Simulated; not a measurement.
# The valence band of MoTe2 as photoemission sees it

Wanted: projected DOS of MoTe2, weighted into photoemission and X-ray emission spectra, at several levels of theory.

Main program and level: unnamed code; DFT, PBEsol, plane-wave PAW, default files, scalar-relativistic, in the first sound run; inputs show where later runs differ.

**What experiment says.**

For MoTe2, 2H (alpha) (um-thick flakes cleaved in ultrahigh vacuum, 77 K), “Surface transport and band gap structure of exfoliated 2H-MoTe2 crystals” (2014, arxiv:1407.1219) gives, by scanning tunneling spectroscopy: band gap (smallest (indirect) quasiparticle gap from STS band onsets) 0.96 ± 0.02 eV [Surface tunneling gap from averaged dI/dV curve, with band onsets linearly extrapolated …].

### Step 1. Starting point

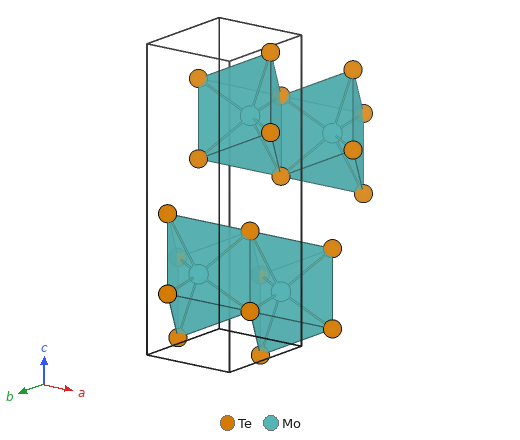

The starting structure, seen from a free direction (tellurium orange, molybdenum teal). 2×1×1 cells are drawn. Some periodic images of atoms are drawn too.

Structure file:

```cif
data_structure
_symmetry_space_group_name_H-M 'P6_3/mmc'
_symmetry_Int_Tables_number 194
_cell_length_a 3.5182
_cell_length_b 3.5182
_cell_length_c 13.9736
_cell_angle_alpha 90.000
_cell_angle_beta 90.000
_cell_angle_gamma 120.000
_cell_volume 149.79
loop_
_atom_site_label
_atom_site_type_symbol
_atom_site_symmetry_multiplicity
_atom_site_Wyckoff_symbol
_atom_site_fract_x
_atom_site_fract_y
_atom_site_fract_z
_atom_site_occupancy
Te1 Te 4 f 0.66667 0.33333 0.37900 1
Mo1 Mo 2 c 0.66667 0.33333 0.75000 1
```

### Step 2. Self-consistent run, DOS and bands

First the ground state, then the DOS by atom and shell, which the cross sections turn into spectra. The DOS is taken on a denser mesh than the density.

input.yaml reads:

```yaml
crystal:
  lattice:
    - [3.5182, 0.0, 0.0]
    - [-1.7591, 3.0468505756, 0.0]
    - [0.0, 0.0, 13.9736]
  atoms:
    - { symbol: Te, position: [0.6666666667, 0.3333333333, 0.379] }
    - { symbol: Te, position: [0.3333333333, 0.6666666667, 0.879] }
    - { symbol: Te, position: [0.6666666667, 0.3333333333, 0.121] }
    - { symbol: Te, position: [0.3333333333, 0.6666666667, 0.621] }
    - { symbol: Mo, position: [0.6666666667, 0.3333333333, 0.75] }
    - { symbol: Mo, position: [0.3333333333, 0.6666666667, 0.25] }
kpoints:
  mp_grid: { grid: [12, 12, 2] }
  band_path:
    path:
      - [[0.0, 0.0, 0.0], [0.5, 0.0, 0.0], [0.333333, 0.333333, 0.0], [0.0, 0.0, 0.0], [0.0, 0.0, 0.5], [0.5, 0.0, 0.5], [0.333333, 0.333333, 0.5], [0.0, 0.0, 0.5]]
      - [[0.5, 0.0, 0.5], [0.5, 0.0, 0.0]]
      - [[0.333333, 0.333333, 0.5], [0.333333, 0.333333, 0.0]]
    npoints: 10
scf:
  occupations: { method: fermi_dirac, width: 0.02 }
  n_extra_bands: 16
hamiltonian:
  xc: pbesol
  pseudopotentials: { kind: paw }
output:
  forces: true
  stress: true
  dos:
    projected: true
    de: 0.05
    e_range: [-30, 12]
    nscf_kmesh: { grid: [18, 18, 4] }
  fatbands: true
```

Run with:

```console
> dft run input.yaml --threads 4 --pin off --max-ram 8192MiB --backend cpu --events-out ev --progress --plain --runs-dir out
```

Numbers of over 12 decimals in the logs are rounded to 6 here.

The program printed:

```text
scf.n_extra_bands = 16 over 46 filled bands (N_el = 92.0): the run solves 62 bands
Engine: dft, aarch64-unknown-linux-gnu
Pseudopotentials: kind: paw
Pseudopotential: Te, paw, valence charge 16, recommended cutoff 420 eV (normal), Te.paw
Pseudopotential: Mo, paw, valence charge 14, recommended cutoff 420 eV (normal), Mo.paw
Functional definition: PBEsol
  exchange = pbesol_x
  correlation = pbesol_c
Crystal: 6 atoms, lattice volume = 149.789 Å³
Basis set: ecut = 420 eV, 2909 PW (Γ), exchange–correlation on 48×48×192 points (8 copies of the dense FFT grid, shifted against one another)
Bands: 62, of which v1, the nominal top of the filled ones, is band 46 counted from 1 (45 counted from 0)
Symmetry: 24 space group operations
Space group: P63/mmc (ITA 194), of the structure as read, at distance tolerance 5.3e-5 Å
k-points: 38 of 288
Non-local potential: Te, projectors of the file, l = 0: 2, l = 1: 2, l = 2: 2, l = 3: 2
Non-local potential: Mo, projectors of the file, l = 0: 3, l = 1: 2, l = 2: 2, l = 3: 1
PAW form: soft (Blöchl's): semilocal exchange-correlation on the pseudo side does not see the compensation charge
PAW frozen core: Te, regenerated for the run's functional, and the local potential with it (the file was generated under x = pbe(κ = 0.804, μ = 0.219515), c = pbe(β = 0.066725))
PAW frozen core: Mo, regenerated for the run's functional, and the local potential with it (the file was generated under x = pbe(κ = 0.804, μ = 0.219515), c = pbe(β = 0.066725))
PAW one-centre angular grid: Te, 590 points (default); XC on 64 Gauss nodes
PAW one-centre angular grid: Mo, 590 points (default); XC on 64 Gauss nodes
Initial density: superposition of atomic densities (neutral atoms: chi_scale 0, normalization atom), corrected by the library's trained network
Initial wavefunctions: pseudopotential atomic-orbital guess
Functional: x = pbesol(κ = 0.804, μ = 0.123457), c = pbesol(β = 0.046)
SCF iter   1: F=—  HF=-37402.707279 eV  |F-HF|=—  |Δ(HF+E_count)|=         —  Δρ=5.54e-3  dr2=4.12e-2  ethr=1.77e-3  ⟨swp⟩=6.8  Hψ=9615  notcnv=0  defer=58
preconditioner: auto → Resta (q_TF=auto, 2.515 Å⁻¹)  ε∞=4.9  [insulator: Δε(μ)=0.739 eV  Ē_g=9.222 eV  σ=0.020 eV  W_gap=1.00  n_scr=52 (ndim 8)  ℏωp=18.2 eV  f_vac=0.021  D(μ)=0.00/eV (n_scr^D=0)  ε∞_Penn≈4.9]
SCF iter   2: F=—  HF=-37402.708485 eV  |F-HF|=—  |Δ(HF+E_count)|=   1.21e-3  Δρ=3.10e-3  dr2=1.87e-2  ethr=4.48e-5  ⟨swp⟩=2.8  Hψ=3779  notcnv=0  defer=332
SCF iter   3: F=—  HF=-37402.707919 eV  |F-HF|=—  |Δ(HF+E_count)|=   5.67e-4  Δρ=1.90e-3  dr2=2.49e-3  ethr=2.03e-5  ⟨swp⟩=2.0  Hψ=2555  notcnv=0  defer=332
SCF iter   4: F=—  HF=-37402.708954 eV  |F-HF|=—  |Δ(HF+E_count)|=   1.04e-3  Δρ=5.62e-4  dr2=2.46e-4  ethr=2.71e-6  ⟨swp⟩=2.2  Hψ=2523  notcnv=0  defer=332
SCF iter   5: F=—  HF=-37402.709126 eV  |F-HF|=—  |Δ(HF+E_count)|=   1.71e-4  Δρ=8.98e-5  dr2=1.89e-5  ethr=2.68e-7  ⟨swp⟩=2.0  Hψ=2608  notcnv=0  defer=332
SCF iter   6: F=—  HF=-37402.709158 eV  |F-HF|=—  |Δ(HF+E_count)|=   3.27e-5  Δρ=2.12e-5  dr2=1.01e-6  ethr=2.05e-8  ⟨swp⟩=2.0  Hψ=2663  notcnv=0  defer=332
SCF iter   7: F=-37402.709159 eV  HF=-37402.709159 eV  |F-HF|=7.35e-9  |Δ(HF+E_count)|=   7.20e-7  Δρ=5.21e-6  dr2=4.74e-8  ethr=1.09e-10  ⟨swp⟩=9.9  Hψ=12227  notcnv=0
SCF 1 converged in 7 iterations: F = -37402.709159 eV  dr2 = 4.74e-8
  greatest PAW one-centre occupation: 0.999 electrons in one spin orbital (limit 2), on the Mo atom at site 5 (counted from 0), in its partial waves of l = 0
NSCF: frozen V_eff on 93 k-points
NSCF: frozen V_eff on 111 k-points
SCF converged after 7 iterations
Free energy (F): -37402.709159 eV
Harris-Foulkes:  -37402.709159 eV  (|F-HF|=7.35e-9)
Internal energy: -37402.709159 eV  (E = F + TS)
E sigma→0 (E₀):  -37402.709159 eV
Fermi energy:    12.677179 eV
--- Per-component energies (eV) ---
  E_band       = -1153.626127
  E_kinetic    = 1610.297959
  E_local      = -7406.081218  (includes V_loc(G=0)·N_el)
  E_nonlocal   = -939.295152
  E_hartree    = 4135.932028
  E_xc         = -860.270056
  E_vxc        = -876.312922  (∫ρ·V_xc dr)
  E_paw        = -24628.588353  (= ΣΔE_a)
  E_vpaw       = -1814.095767  (= ΣTr[D̂ρ^β])
  E_aug_tail   = -0.000611  (compensation charges beyond the density's cutoff)
  E_ewald      = -9316.621616
  E_core_change = 1.917859  (= ΣΔE_core)
  E_smearing   = -0.000000  (= −TS)
  E_closure    = -0.000000  (closes the sum)
  Σ components = -37402.709159   (vs F -37402.709159, Δ=0.00e0)
--- Forces (eV/Å), atoms counted from 1 ---
  atom   1  Te     0.00000000    -0.00000000    -0.09022891
  atom   2  Te     0.00000000     0.00000000    -0.09022891
  atom   3  Te     0.00000000    -0.00000000     0.09022891
  atom   4  Te     0.00000000     0.00000000     0.09022891
  atom   5  Mo     0.00000000    -0.00000000     0.00000000
  atom   6  Mo    -0.00000000     0.00000000     0.00000000
  max |Σ_I F_I| component: 2.78e-17 eV/Å
--- Stress (GPa, compression-positive) ---
       -1.312013      -0.000000       0.000000
       -0.000000      -1.312013       0.000000
        0.000000       0.000000      -0.688043
  P = ⅓ Tr σ = -1.1040 GPa (-11.040 kbar)
--- Band table (eV; the first three rows and the last of 38) ---
  k-point 0: bands = [... 42 lower, 11.3157, 11.3157, 12.0138, 12.3317, 15.2347, 15.2347, 15.3670, 15.3670, ... 12 higher]
  k-point 1: bands = [... 42 lower, 11.2981, 11.2981, 12.2516, 12.2516, 15.2723, 15.2723, 15.2723, 15.2723, ... 12 higher]
  k-point 2: bands = [... 42 lower, 11.2921, 11.2926, 12.2061, 12.2307, 14.8683, 14.9751, 15.0150, 15.1395, ... 12 higher]
  k-point 37: bands = [... 42 lower, 10.3427, 10.3427, 12.1076, 12.1076, 13.3011, 13.3011, 13.9386, 13.9386, ... 12 higher]
```

It took 26 s on 4 threads of Arm Neoverse V2, shared host; peak memory 0.8 GiB; 1.7 min of CPU time.

Numbers from this step:

```
free energy                                    : -37402.7092 eV
Fermi energy                                   : 12.68 eV
symmetry operations                            : 24
pressure                                       : -1.104 GPa
gap on the k-mesh                              : 0.7370 eV
zero of energy                                 : valence-band maximum
share of occupied states in no projected shell : 0.011 of the occupied states in the window
gap on the path                                : 0.6851 eV
least direct gap on the path                   : 1.038 eV
valence top on path                            : 0 eV
```

Electronic bands along the path, in eV, zero at the valence-band maximum; v1 is the highest filled band, c1 the lowest empty one:

```
    point     v4     v3     v2     v1    c1    c2    c3    c4
        Γ  -1.02  -1.02  -0.32   0.00  2.90  2.90  3.04  3.04
        M  -1.03  -0.97  -0.60  -0.31  1.26  1.32  1.44  1.78
        K  -1.83  -1.83  -0.32  -0.08  0.96  0.96  1.13  2.17
        Γ  -1.02  -1.02  -0.32   0.00  2.90  2.90  3.04  3.04
        A  -1.03  -1.03  -0.08  -0.08  2.94  2.94  2.94  2.94
        L  -0.98  -0.98  -0.46  -0.46  1.29  1.29  1.63  1.63
        H  -1.99  -1.99  -0.22  -0.22  0.97  0.97  1.61  1.61
        A  -1.03  -1.03  -0.08  -0.08  2.94  2.94  2.94  2.94
jump to L  -0.98  -0.98  -0.46  -0.46  1.29  1.29  1.63  1.63
        M  -1.03  -0.97  -0.60  -0.31  1.26  1.32  1.44  1.78
jump to H  -1.99  -1.99  -0.22  -0.22  0.97  0.97  1.61  1.61
        K  -1.83  -1.83  -0.32  -0.08  0.96  0.96  1.13  2.17
```

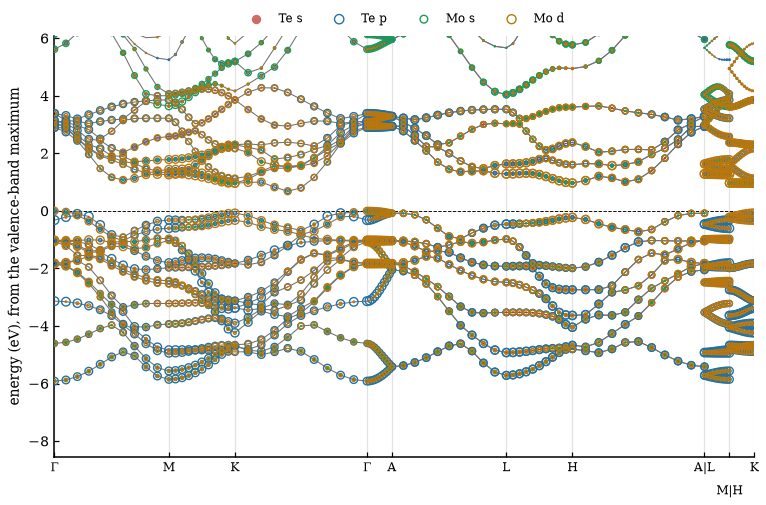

Electronic bands along the path; dots are coloured as in the legend, and their area grows with the weight.

The DOS has structure finer than the step of the table below, so its rows give means over 2 eV, whole bins alone (the curve runs from -14.5 to 6.86 eV). Peaks (eV: height): total -4.8: 8.33, -1.6: 8.40, -1.4: 9.20, 1.6: 11.2; Te 5p -4.8: 6.04, -1.8: 4.67, -1.4: 4.45, 3.2: 3.97; Mo 4d -1.4: 4.38, -1.0: 4.72, -0.5: 4.24, 1.6: 7.88; Te 5s -10.6: 5.76; Mo 5s -12.6: 0.352, 1.6: 0.336, 5.0: 0.620, 6.6: 0.646.

* holds the states left over by the projection beside any projected weight of its own. Table of DOS by E, zero at the valence-band maximum; means over each step; values in states/eV/cell:

```
E (eV)  total   Te 5p   Mo 4d   Te 5s   Mo 5s   Mo 5p*    Te 4d
   -12   2.14   0.126  0.0870    1.65   0.263   0.0143   2.0e-4
   -10   1.85  0.0521   0.210    1.56  0.0246   0.0103   2.0e-4
    -8      0       0       0       0       0        0        0
    -6  0.938   0.675   0.156  0.0247  0.0730  0.00962   3.6e-4
    -4   4.73    3.12    1.22   0.191   0.134   0.0652  0.00224
    -2   6.18    3.21    2.66   0.141  0.0459    0.124  0.00343
     0   2.35   0.910    1.32  0.0393  0.0228   0.0502   7.5e-4
     2   5.68    2.02    3.22   0.130  0.0740    0.236  0.00224
     4   2.85    1.20   0.837  0.0836   0.312    0.426  0.00106
```

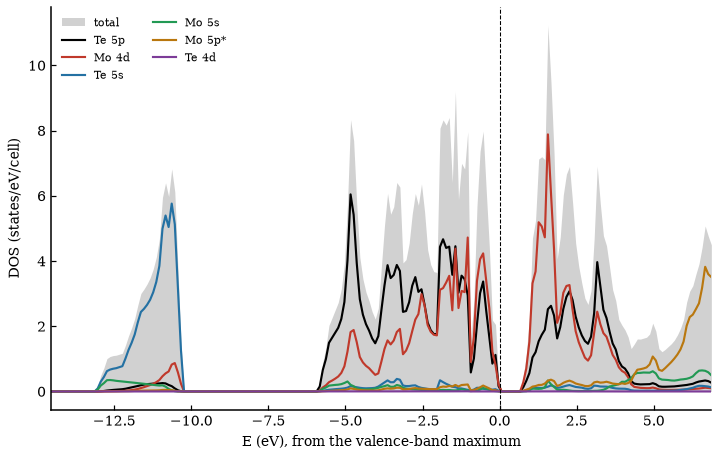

DOS, plotted against E.

This run's widths, added to any smearing of the DOS itself: Gaussian 0.6 eV, Lorentzian 0.1 eV plus 0.08 an eV of depth. The intensity by binding energy, zero at the valence-band maximum; values in % of the maximum within 13 eV:

```
binding energy (eV)  21.2 eV  40.8 eV  1486.7 eV  5414.7 eV
                  0     25.7     28.2       24.9       17.7
                  2     84.9     83.4       86.0       69.4
                  4     47.7     36.9       53.9       53.7
                  6     9.59     6.61       11.8       12.9
                  8     1.34     1.36       3.77       5.61
                 10     3.42     5.90       25.3       42.9
                 12        -     4.97       32.0       56.4
                 14        -    0.716       3.99       6.92
```

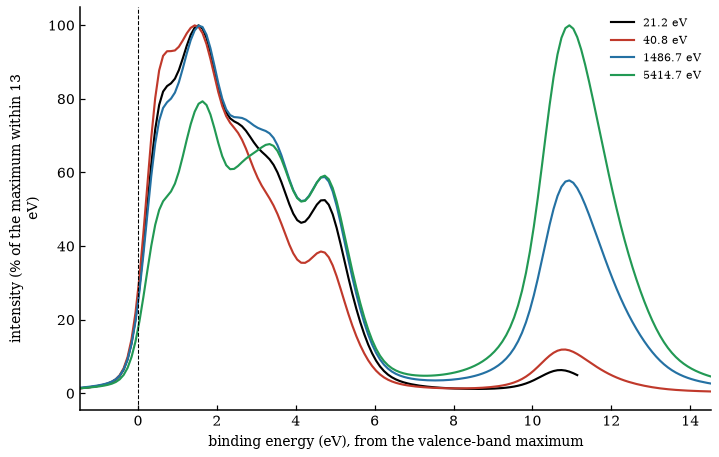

Intensity against binding energy.

Maxima picked by a test of local sharpness, so broad peaks and shoulders can be missing; peaks within 0.45 eV of a curve's cut are left out. Valence peaks, by row:

```
photon energy (eV)  binding energy (eV)  height (% of the maximum within 13 eV)  main shell  its share (%)
              21.2                10.71                                   6.349       Mo 4d          78.13
              21.2                 4.71                                   52.64       Te 5p          63.34
              21.2                 1.51                                     100       Mo 4d          58.63
              40.8                10.81                                   11.94       Mo 4d          68.12
              40.8                 4.66                                   38.58       Mo 4d          75.31
              40.8                 1.46                                     100       Mo 4d          88.41
              1487                10.91                                    57.9       Te 5s          88.19
              1487                 4.71                                   58.92       Te 5p          68.01
              1487                 1.56                                     100       Te 5p          49.99
              5415                10.91                                     100       Te 5s          95.46
              5415                 4.71                                   59.19       Te 5p          83.09
              5415                 3.31                                   67.74       Te 5p           76.2
              5415                 1.61                                   79.38       Te 5p          77.58
```

Shapes are the site's partial DOS without matrix elements, which overweights lines from ligand s bands. The intensity, Mo L-beta2 by emission energy less the core level's binding energy, zero at the valence-band maximum; read off at these points:

```
emission energy less the core level's binding energy (eV)  intensity, Mo L-beta2 (% of the unpolarised maximum)
                                                    -14.0                                                  2.49
                                                    -13.0                                                  3.77
                                                    -12.0                                                  6.27
                                                    -11.0                                                  9.26
                                                    -10.0                                                  8.52
                                                     -9.0                                                  6.95
                                                     -8.0                                                  7.66
                                                     -7.0                                                  11.0
                                                     -6.0                                                  19.8
                                                     -5.0                                                  36.9
                                                     -4.0                                                  53.5
                                                     -3.0                                                  74.8
                                                     -2.0                                                  95.1
                                                     -1.4                                                  99.9
                                                     -1.0                                                  95.8
                                                      0.0                                                  56.7
                                                      1.0                                                  23.5
```

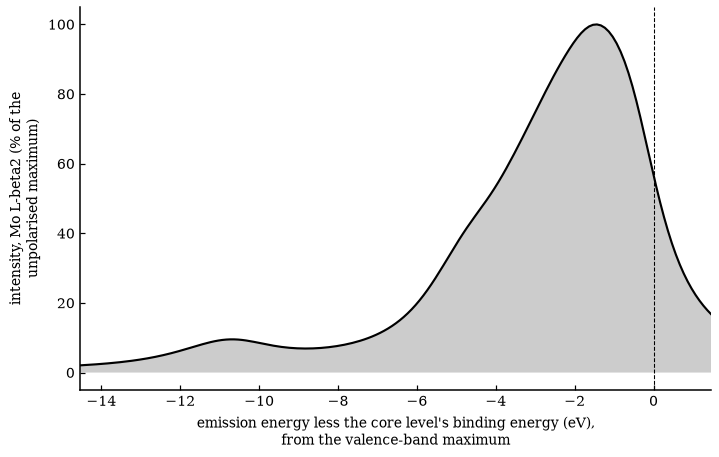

Intensity, Mo L-beta2 against emission energy less the core level's binding energy.

Sums over each group's atoms; left-over states aren't shared out by site. Site centres, by row:

```
group  element  shell  occupied states  centre of occupied part (eV)  centre up to the window's top (eV)
  Te1       Te     5s              7.2                        -10.29                              -9.225
  Te1       Te     5p            16.09                        -3.106                              -1.327
  Te1       Te     4d          0.01415                        -3.148                              -1.026
  Mo5       Mo     5s            1.127                        -8.011                             -0.2252
  Mo5       Mo     4d            11.04                        -2.641                             -0.5494
```

The spectra weight each projected shell by its atomic cross section (Dirac–Hartree–Slater) and angular factor, for linear light with the analyser at 10° from the polarisation. Broadening, on top of any smearing of the DOS itself: a Gaussian of 0.6 eV and a Lorentzian of 0.1 eV plus 0.08 times the binding energy (full widths), Fermi edge at 300 K. Curves are cut 10 eV under the photon energy, above any shell that the free atom's threshold puts out of reach, or at the lower edge of the window: 11.2 eV at 21.2 eV, 14.6 eV at 40.8 eV, 14.6 eV at 1486.7 eV and 14.6 eV at 5414.7 eV. A star in tables and legends marks shells that hold the states left over by the projection (1.1 % of the filled ones), a stand-in for orbitals that the files don't project on. Dipole terms alone, which is rough above 3 keV; no background, satellites or final-state effects.

Share of each shell in the spectrum's area (%), by photon energy:

```
shell  21.2 eV  40.8 eV  1486.7 eV  5414.7 eV
Te 5s      0.2      2.5       26.8       45.8
Te 5p     46.2     13.4       40.8       45.8
Mo 5s      0.0      0.2        1.1        1.7
Mo 4d     53.5     83.8       30.9        6.5
```

At this level the gap is 0.69 eV on the path.

[end of part 1 of 4]

[Logs are printed without paths, hosts, clocks, repeated set-up lines and the standing remarks that a program may print on its own settings, such as how far it seeks lower states.]

[Hosts, paths, dates, database ids (printed as entryN), source tags and the programs' standing remarks are cut or masked in the printed files.]

[Maps of the electrostatic potential energy from the program leave out the sawtooth potential of an applied field or a dipole correction, so their vacuum need not be flat; work functions include it.]

[Peak lists hold at most the 14 tallest peaks of each spectrum; further lines can be left out.]
